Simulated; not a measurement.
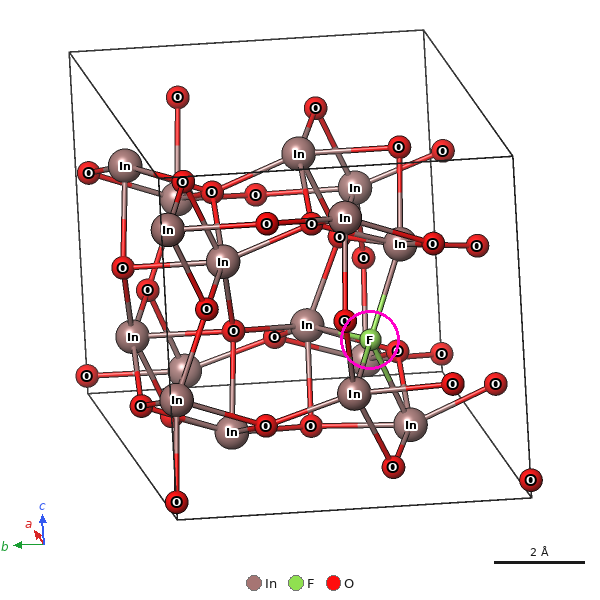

This ball-and-stick model is shown from a general direction. The supercell is drawn as a box. The host is In2O3, in a cell of 40 sites, and the cell carries a charge of +1. A ring marks the defect's site.

Identify the point defect.

Fluorine on an oxygen site (a substitutional impurity). It is bonded to four In at about 2.2 to 2.5 Å.

The atoms were relaxed in the host's cell with the program, DFT PBE, scalar-relativistic, plane waves, PAW.

Timing: the PBE relaxation behind this (40 atoms in its input) took 25 s on 4 threads of Intel Xeon Platinum 8375C (Ice Lake), with a peak memory of 1.9 GiB. The machine was shared, and the program was a development build.
